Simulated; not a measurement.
# Run report: C$_{6}$H$_{18}$N$_{4}$W (charge −1), single-point calculation

System: C$_{6}$H$_{18}$N$_{4}$W (WN(NMe2)3), charge −1, multiplicity 2.
Method: UKS PBE0-D4/def2-TZVP.

The geometry comes from this level: PBE-D4/def2-SVP.

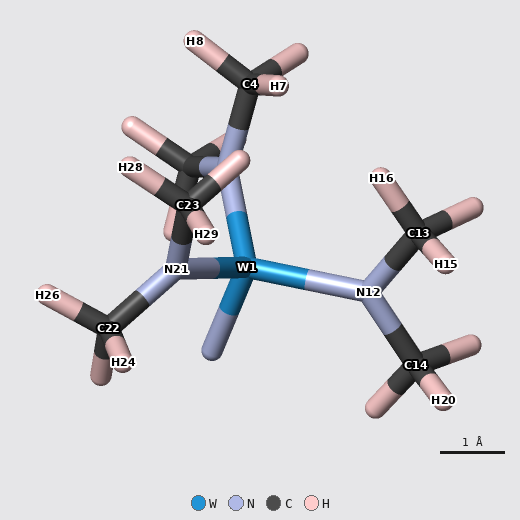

**Figure 1.** The input geometry (stick view, seen at a tilt; atoms are numbered from 1 in the order of the input). Sticks mark near contacts. Bond lengths as drawn: C–H 1.10 to 1.12 Å, C–N 1.45 Å and N–W 1.69 to 1.98 Å.

Key numbers:

| quantity | value |
| --- | --- |
| outcome | converged |
| total energy | −14292.6600 eV |
| mean-field energy | −14291.8714 eV |
| dispersion energy | −0.7887 eV |
| ⟨S²⟩ | 0.754 |
| SCF solution under orbital rotations | stable |
| HOMO (either spin) | 2.54 eV |
| LUMO (either spin) | 3.74 eV |
| hardware | 2 CPU threads and a GPU, shared host |
| wall time | 11 s (CPU time 11 s) |
| peak memory | 1 GiB |

Remarks:

The highest filled orbital lies above zero: either the extra electron isn't bound at this level, or the self-interaction error of the functional lifts the level.

The input:
```yaml
crystal:
  periodic: [false, false, false]
  atoms:
    - {symbol: W, position_ang: [-0.092303, 0.060163, 0.654751]}
    - {symbol: N, position_ang: [-0.321254, 0.209019, 2.321828]}
    - {symbol: N, position_ang: [1.876755, -0.047332, 0.436297]}
    - {symbol: C, position_ang: [2.449105, -0.178066, -0.893681]}
    - {symbol: C, position_ang: [2.892104, -0.013881, 1.476113]}
    - {symbol: H, position_ang: [3.129639, 0.673449, -1.135929]}
    - {symbol: H, position_ang: [1.662505, -0.199901, -1.678432]}
    - {symbol: H, position_ang: [3.043046, -1.117909, -0.998180]}
    - {symbol: H, position_ang: [2.418082, 0.088180, 2.468909]}
    - {symbol: H, position_ang: [3.507417, -0.945858, 1.470400]}
    - {symbol: H, position_ang: [3.594493, 0.841573, 1.327907]}
    - {symbol: N, position_ang: [-0.900520, 1.704159, -0.108014]}
    - {symbol: C, position_ang: [-0.890024, 1.912211, -1.546818]}
    - {symbol: C, position_ang: [-1.537941, 2.798503, 0.605512]}
    - {symbol: H, position_ang: [-1.923867, 2.007821, -1.957870]}
    - {symbol: H, position_ang: [-0.404657, 1.066590, -2.080034]}
    - {symbol: H, position_ang: [-0.334196, 2.839215, -1.827248]}
    - {symbol: H, position_ang: [-1.526978, 2.602805, 1.692848]}
    - {symbol: H, position_ang: [-1.013909, 3.765833, 0.413502]}
    - {symbol: H, position_ang: [-2.597592, 2.931326, 0.278855]}
    - {symbol: N, position_ang: [-1.048438, -1.610276, 0.172267]}
    - {symbol: C, position_ang: [-1.778274, -2.506256, 1.054309]}
    - {symbol: C, position_ang: [-1.063689, -2.059003, -1.210438]}
    - {symbol: H, position_ang: [-2.848188, -2.594363, 0.746564]}
    - {symbol: H, position_ang: [-1.741013, -2.132767, 2.093326]}
    - {symbol: H, position_ang: [-1.346300, -3.535759, 1.031338]}
    - {symbol: H, position_ang: [-0.500485, -1.366623, -1.873108]}
    - {symbol: H, position_ang: [-0.599955, -3.068749, -1.322464]}
    - {symbol: H, position_ang: [-2.103563, -2.124125, -1.612520]}
basis:
  gaussian: {orbitals: def2-TZVP, fitting: {mean_field: def2-universal-jkfit}}
total_charge: -1
magnetization: {spin_polarized: true, initial_magnetization: 1}
hamiltonian: {xc: pbe0, dispersion: d4}
scf: {omitted_lower_state_checks: [starts]}
output: {orbitals: {seedname: orbitals}}
```

Run as:
```bash
dft run in.yaml --threads 2 --pin off --events-out ev --progress --plain --max-ram 20480MiB --backend cuda --devices 0, --max-vram 18GiB
```

The program's output:
```
Functional definition: PBE0
  name "PBE0"
  cite "Adamo & Barone, J. Chem. Phys. 110, 6158 (1999) doi:10.1063/1.478522"
  cite "Perdew, Burke & Ernzerhof, Phys. Rev. Lett. 77, 3865 (1996) doi:10.1103/PhysRevLett.77.3865"
  parent pbe
  parameter a = 0.25
  parameter kappa = 0.804
  parameter beta = 0.06672455060314922
  exchange = (1 - a)*pbe_x(kappa = kappa, mu = beta*pi^2/3) + a*exact_x
  correlation = pbe_c(beta = beta)
these checks for a lower state are left out or cut short: starts
1309 factors; integrals over basis functions are off by at most 4.3e-1 eV
mean field evaluation 1: about -14266.5364 eV, gradient 7.8e1 eV
mean field evaluation 2: about -14155.5829 eV, gradient 1.6e2 eV
mean field evaluation 4: about -14289.6986 eV, gradient 2.1e1 eV
mean field evaluation 8: about -14291.8450 eV, gradient 2.1e0 eV
mean field evaluation 16: about -14291.8704 eV, gradient 2.7e-2 eV
mean field evaluation 32: about -14291.8612 eV, gradient 1.3e0 eV
mean field -14291.87130412 eV, -525.2165830483 hartree, gradient 5.1e-6 eV, S^2 0.754493; 0 other end points of the search recorded, 0 dependent functions left out
reference -14291.87135535 eV, -525.2165849307 hartree; 49, 48 occupied and 409, 410 virtual orbitals, 1309 factors
Total energy: -14292.66004820 eV, -525.2455688585 hartree
Checks for a lower state left out: starts
```

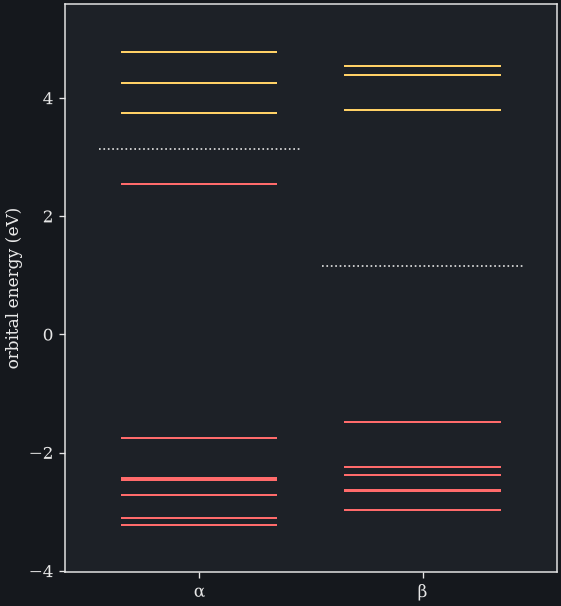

**Figure 2.** Orbital energies near the frontier for α and β spins; the dotted line parts filled from empty levels, and levels within 0.02 eV of each other stand side by side. α: highest filled 2.54 eV, lowest empty 3.74 eV, 1.20 eV apart; β: highest filled −1.49 eV, lowest empty 3.79 eV, 5.28 eV apart.

Hardware used: one NVIDIA H100 GPU, with 2 threads of AMD EPYC 7R13. The machine and GPU were shared with other jobs. The program was a development build.
